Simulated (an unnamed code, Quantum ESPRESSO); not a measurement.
## MgO (P-6m2): zone-centre phonons

Which modes does MgO (P-6m2) have at the zone centre?

Calculated with Quantum ESPRESSO 7.5; DFT LDA, scalar-relativistic, plane waves, PseudoDojo norm-conserving pseudopotentials.

**1. The starting structure**

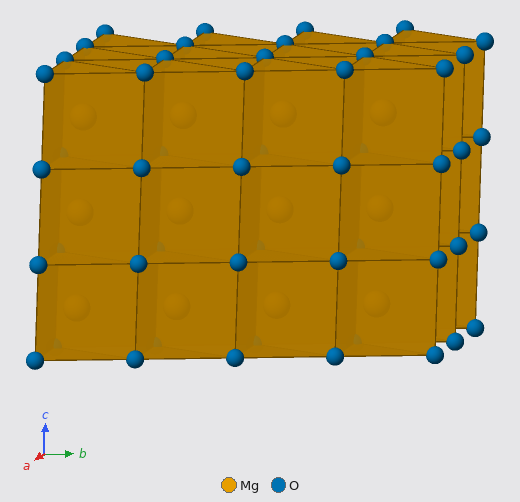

Start, viewed slightly off an axis; magnesium orange, oxygen blue. 2×3×2 cells are drawn. Some periodic images of atoms are drawn too.

**2. A probe with smearing**

A cheap run with smearing and empty bands tells whether the crystal has a gap, which decides between fixed occupations and smearing later on.

probe.in reads:

```
&CONTROL
  calculation = 'scf'
  prefix      = 'x'
  outdir      = './tmp'
  pseudo_dir  = './pseudo'
  tprnfor     = .true.
  tstress     = .true.
  verbosity   = 'high'
/
&SYSTEM
  ibrav       = 0
  nat         = 2
  ntyp        = 2
  ecutwfc     = 84.0
  occupations = 'smearing'
  smearing    = 'gaussian'
  degauss     = 0.01
/
&ELECTRONS
  conv_thr         = 1.0d-07
  mixing_beta      = 0.7
  electron_maxstep = 100
/
ATOMIC_SPECIES
 Mg     24.3050  Mg.upf
 O      15.9990  O.upf
CELL_PARAMETERS angstrom
     2.938020900    0.000000000    0.000000000
    -1.469010450    2.544400740    0.000000000
     0.000000000    0.000000000    2.679680000
ATOMIC_POSITIONS crystal
 Mg     0.000000000   0.000000000   0.000000000
 O      0.333333330   0.666666670   0.500000000
K_POINTS automatic
 9 9 6 0 0 0
```

Run with:

```
> OMP_NUM_THREADS=1 mpirun -n 4 pw.x -nk 4 -in probe.in > probe.out
```

The program printed:

```text
[banners, grids, parts of the stress and lines that vanish by symmetry left out]
Program PWSCF v.7.5
     Message from routine setup:
     using ibrav=0 with symmetry is DISCOURAGED, use correct ibrav instead
[...]
kinetic-energy cutoff     =      84.0000  Ry
     charge density cutoff     =     336.0000  Ry
     scf convergence threshold =      1.0E-07
[...]
Exchange-correlation= SLA  PW   NOGX NOGC
                           (   1   4   0   0   0   0   0)
[...]
12 Sym. Ops. (no inversion) found
[...]
(     0          1          0      )
                  (     0          0          1      )
[...]
(  0.0000000  1.0000000  0.0000000 )
                  (  0.0000000  0.0000000  1.0000000 )
[...]
(     1          1          0      )
                  (     0          0         -1      )
[...]
(  0.0000000  0.0000000  1.0000000 )
[...]
(    -1          0          0      )
                  (     0          0          1      )
[...]
( -0.8660254 -0.5000000  0.0000000 )
                  (  0.0000000  0.0000000  1.0000000 )
[...]
number of k points=    48  Gaussian smearing, width (Ry)=  0.0100
[...]
End of self-consistent calculation
[...]
the Fermi energy is     9.0032 ev
!    total energy              =    -151.78042915 Ry
[...]
convergence has been achieved in   7 iterations
[...]
atom    1 type  1   force =    -0.00000000   -0.00000000    0.00000000
     atom    2 type  2   force =     0.00000000    0.00000000    0.00000000
[...]
Total force =     0.000000     Total SCF correction =     0.000000
[...]
total   stress  (Ry/bohr**3)                   (kbar)     P=      -93.84
[...]
XML data file, charge density, pseudopotentials, collected wavefunctions

   JOB DONE.
```

It took 3.2 s on 4 MPI ranks of Arm Neoverse V2, shared host.

Read from the output:

```
volume per atom   : 10.02 Å³
pressure          : -9.384 GPa
gap on the k-mesh : 2.968 eV
```

A gap of 3.0 eV opens on this mesh, so the crystal is taken as an insulator; the start stands at -9.4 GPa.

**3. Relaxing the cell and atoms**

The harmonic expansion starts where the forces on the atoms vanish, and stress shifts the frequencies, so cell and atoms are relaxed with tight thresholds.

relax.in reads:

```
&CONTROL
  calculation   = 'vc-relax'
  prefix        = 'x'
  outdir        = './tmp'
  pseudo_dir    = './pseudo'
  tprnfor       = .true.
  tstress       = .true.
  forc_conv_thr = 2.0d-05
  etot_conv_thr = 1.0d-07
  nstep         = 40
/
&SYSTEM
  ibrav       = 0
  nat         = 2
  ntyp        = 2
  ecutwfc     = 84.0
  occupations = 'fixed'
  nbnd        = 10
/
&ELECTRONS
  conv_thr         = 1.0d-11
  mixing_beta      = 0.7
  electron_maxstep = 100
/
&IONS
/
&CELL
  press_conv_thr = 0.1
/
ATOMIC_SPECIES
 Mg     24.3050  Mg.upf
 O      15.9990  O.upf
CELL_PARAMETERS angstrom
     2.938020900    0.000000000    0.000000000
    -1.469010450    2.544400740    0.000000000
     0.000000000    0.000000000    2.679680000
ATOMIC_POSITIONS crystal
 Mg     0.000000000   0.000000000   0.000000000
 O      0.333333330   0.666666670   0.500000000
K_POINTS automatic
 9 9 8 0 0 0
```

Run with:

```
> OMP_NUM_THREADS=1 mpirun -n 4 pw.x -nk 4 -in relax.in > relax.out
```

The program printed:

```text
[banners, grids, parts of the stress and lines that vanish by symmetry left out]
[banner, memory and clock lines left out]
Program PWSCF v.7.5

[...]
kinetic-energy cutoff     =      84.0000  Ry
     charge density cutoff     =     336.0000  Ry
     scf convergence threshold =      1.0E-11
[...]
energy convergence thresh.=      1.0E-07
     force convergence thresh. =      2.0E-05
     press convergence thresh. =      1.0E-01
     Exchange-correlation= SLA  PW   NOGX NOGC
                           (   1   4   0   0   0   0   0)
[...]
12 Sym. Ops. (no inversion) found
[...]
number of k points=    60
[...]
End of self-consistent calculation
[...]
highest occupied, lowest unoccupied level (ev):     7.4841   10.4537
!    total energy              =    -151.78047828 Ry
[...]
convergence has been achieved in  10 iterations
[...]
atom    1 type  1   force =     0.00000000    0.00000000    0.00000000
     atom    2 type  2   force =     0.00000000    0.00000000    0.00000000
     Total force =     0.000000     Total SCF correction =     0.000000
[...]
total   stress  (Ry/bohr**3)                   (kbar)     P=      -93.53
[...]
number of bfgs steps    =   0
[...]
CELL_PARAMETERS (angstrom)
[...]
ATOMIC_POSITIONS (crystal)
Mg               0.0000000000        0.0000000000        0.0000000000
O                0.3333333300        0.6666666700        0.5000000000
[...]
New effective cutoffs (rho, wfc):  346.77   86.98
[...]
End of self-consistent calculation
[...]
highest occupied, lowest unoccupied level (ev):     8.0933   11.4188
!    total energy              =    -151.78316199 Ry
[...]
convergence has been achieved in   7 iterations
[...]
atom    1 type  1   force =     0.00000000    0.00000000    0.00000000
     atom    2 type  2   force =     0.00000000    0.00000000    0.00000000
     Total force =     0.000000     Total SCF correction =     0.000000
[...]
total   stress  (Ry/bohr**3)                   (kbar)     P=      -28.33
[...]
number of bfgs steps    =   1
[...]
CELL_PARAMETERS (angstrom)
[...]
ATOMIC_POSITIONS (crystal)
Mg               0.0000000000        0.0000000000        0.0000000000
O                0.3333333300        0.6666666700        0.5000000000
[...]
New effective cutoffs (rho, wfc):  351.90   88.04
[...]
End of self-consistent calculation
[...]
highest occupied, lowest unoccupied level (ev):     8.3319   11.8470
!    total energy              =    -151.78341882 Ry
[...]
convergence has been achieved in   7 iterations
[...]
atom    1 type  1   force =     0.00000000    0.00000000    0.00000000
     atom    2 type  2   force =     0.00000000    0.00000000    0.00000000
     Total force =     0.000000     Total SCF correction =     0.000000
[...]
total   stress  (Ry/bohr**3)                   (kbar)     P=        3.03
[...]
number of bfgs steps    =   2
[...]
CELL_PARAMETERS (angstrom)
[...]
ATOMIC_POSITIONS (crystal)
[...]
New effective cutoffs (rho, wfc):  351.54   87.95
[...]
End of self-consistent calculation
[...]
highest occupied, lowest unoccupied level (ev):     8.3054   11.8074
!    total energy              =    -151.78342151 Ry
[...]
convergence has been achieved in   6 iterations
[...]
atom    1 type  1   force =     0.00000000    0.00000000    0.00000000
     atom    2 type  2   force =    -0.00000000   -0.00000000   -0.00000000
     Total force =     0.000000     Total SCF correction =     0.000000
[...]
total   stress  (Ry/bohr**3)                   (kbar)     P=       -0.05
[...]
number of bfgs steps    =   3
[...]
small trust_radius: resetting bfgs history
[...]
CELL_PARAMETERS (angstrom)
[...]
ATOMIC_POSITIONS (crystal)
[...]
New effective cutoffs (rho, wfc):  351.55   87.96
[...]
End of self-consistent calculation
[...]
highest occupied, lowest unoccupied level (ev):     8.3055   11.8079
!    total energy              =    -151.78342151 Ry
[...]
convergence has been achieved in   4 iterations
[...]
atom    1 type  1   force =    -0.00000000   -0.00000000    0.00000000
     atom    2 type  2   force =     0.00000000    0.00000000   -0.00000000
     Total force =     0.000000     Total SCF correction =     0.000000
[...]
total   stress  (Ry/bohr**3)                   (kbar)     P=       -0.02
[...]
bfgs converged in   5 scf cycles and   4 bfgs steps
[...]
End of BFGS Geometry Optimization
     Final enthalpy           =    -151.7834215099 Ry
     File ./tmp/x.bfgs deleted, as requested
[...]
CELL_PARAMETERS (angstrom)
[...]
ATOMIC_POSITIONS (crystal)
Mg               0.0000000000        0.0000000000        0.0000000000
O                0.3333333300        0.6666666700        0.5000000000
[...]
Final scf calculation at the relaxed structure.
[...]
kinetic-energy cutoff     =      84.0000  Ry
     charge density cutoff     =     336.0000  Ry
     scf convergence threshold =      1.0E-13
[...]
press convergence thresh. =      1.0E-01
     Exchange-correlation= SLA  PW   NOGX NOGC
                           (   1   4   0   0   0   0   0)
[...]
12 Sym. Ops. (no inversion) found
[...]
number of k points=    60
[...]
End of self-consistent calculation
[...]
highest occupied, lowest unoccupied level (ev):     8.3055   11.8079
!    total energy              =    -151.78340242 Ry
[...]
convergence has been achieved in  11 iterations
[...]
atom    1 type  1   force =    -0.00000000   -0.00000000    0.00000000
     atom    2 type  2   force =     0.00000000    0.00000000   -0.00000000
     Total force =     0.000000     Total SCF correction =     0.000000
[...]
total   stress  (Ry/bohr**3)                   (kbar)     P=       -0.55
[...]
XML data file, charge density, pseudopotentials, collected wavefunctions
```

It took 16 s on 4 MPI ranks.

Step by step:

| step | energy less that of the first step (eV) | largest force (eV/Å) | pressure (GPa) | volume (Å³) |
| --- | --- | --- | --- | --- |
| 1 | 0.0000 | 0.0000 | -9.35 | 20.03 |
| 2 | -0.0365 | 0.0000 | -2.83 | 19.09 |
| 3 | -0.0400 | 0.0000 | 0.30 | 18.70 |
| 4 | -0.0400 | 0.0000 | -0.01 | 18.73 |
| 5 | -0.0400 | 0.0000 | 0.00 | 18.73 |
| 6 | -0.0398 | 0.0000 | -0.06 | 18.73 |

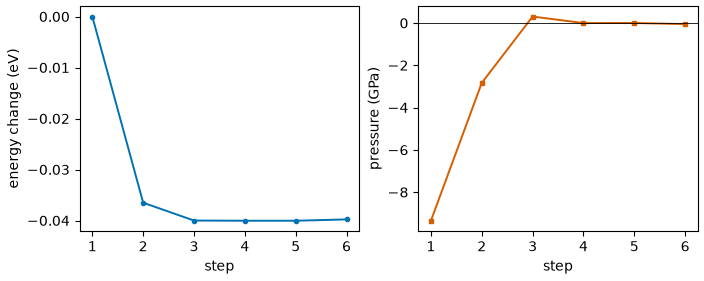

Energy and pressure along the relaxation.

| conventional cell, symmetrised | before | after | change |
| --- | --- | --- | --- |
| a (Å) | 2.938 | 2.871 | -2.3 % |
| b (Å) | 2.938 | 2.871 | -2.3 % |
| c (Å) | 2.680 | 2.624 | -2.1 % |
| volume (Å³/atom) | 10.02 | 9.37 | -6.5 % |

Final coordinates:

```xyz
2
Lattice="2.8710 0.0000 0.0000 -1.4355 2.4864 0.0000 0.0000 0.0000 2.6238" Properties=species:S:1:pos:R:3 pbc="T T T"
Mg    0.0000    0.0000    0.0000
O     0.0000    1.6576    1.3119
```

The last row of the table of steps is pw.x's closing run on a basis chosen anew for the final cell, so its energy can jump.

Read from the output:

| Property | Result |
| --- | --- |
| volume per atom | 9.365 Å³ |
| pressure | -0.05567 GPa |
| gap on the k-mesh | 3.502 eV |

The volume changes by -6.5 % from the cell with which this run began.

**4. Self-consistent run for the response**

The response is built on this ground state, so it is converged far tighter than an energy would need. With a gap, occupations are fixed, which also allows the response to an electric field.

scf.in reads:

```
&CONTROL
  calculation = 'scf'
  prefix      = 'x'
  outdir      = './tmp'
  pseudo_dir  = './pseudo'
  tprnfor     = .true.
  tstress     = .true.
/
&SYSTEM
  ibrav       = 0
  nat         = 2
  ntyp        = 2
  ecutwfc     = 84.0
  occupations = 'fixed'
  nbnd        = 10
/
&ELECTRONS
  conv_thr         = 1.0d-12
  mixing_beta      = 0.7
  electron_maxstep = 100
/
ATOMIC_SPECIES
 Mg     24.3050  Mg.upf
 O      15.9990  O.upf
CELL_PARAMETERS angstrom
     2.871037322    0.000000000    0.000000000
    -1.435518661    2.486391256    0.000000000
     0.000000000    0.000000000    2.623841066
ATOMIC_POSITIONS crystal
 Mg     0.000000000   0.000000000   0.000000000
 O      0.333333333   0.666666667   0.500000000
K_POINTS automatic
 9 9 8 0 0 0
```

Run with:

```
> OMP_NUM_THREADS=1 mpirun -n 4 pw.x -nk 4 -in scf.in > scf.out
```

The program printed:

```text
[banners, grids, parts of the stress and lines that vanish by symmetry left out]
[banner, memory and clock lines left out]
Program PWSCF v.7.5

[...]
kinetic-energy cutoff     =      84.0000  Ry
     charge density cutoff     =     336.0000  Ry
     scf convergence threshold =      1.0E-12
[...]
Exchange-correlation= SLA  PW   NOGX NOGC
                           (   1   4   0   0   0   0   0)
[...]
12 Sym. Ops. (no inversion) found
[...]
number of k points=    60
[...]
End of self-consistent calculation
[...]
highest occupied, lowest unoccupied level (ev):     8.3055   11.8079
!    total energy              =    -151.78340242 Ry
[...]
convergence has been achieved in  11 iterations
[...]
atom    1 type  1   force =     0.00000000    0.00000000    0.00000000
     atom    2 type  2   force =     0.00000000    0.00000000    0.00000000
     Total force =     0.000000     Total SCF correction =     0.000000
[...]
total   stress  (Ry/bohr**3)                   (kbar)     P=       -0.55
[...]
XML data file, charge density, pseudopotentials, collected wavefunctions
```

Wall time 3.2 s (4 MPI ranks); 12 s of CPU time.

The cell stands at -0.056 GPa, close enough for phonons.

[end of part 1 of 3]

[Host names and launcher messages were left out of these logs when they were recorded.]

[Logs are printed without paths, hosts, clocks, repeated set-up lines and the standing remarks that a program may print on its own settings, such as how far it seeks lower states.]

[Hosts, paths, dates, database ids (printed as entryN), source tags and the programs' standing remarks are cut or masked in the printed files.]
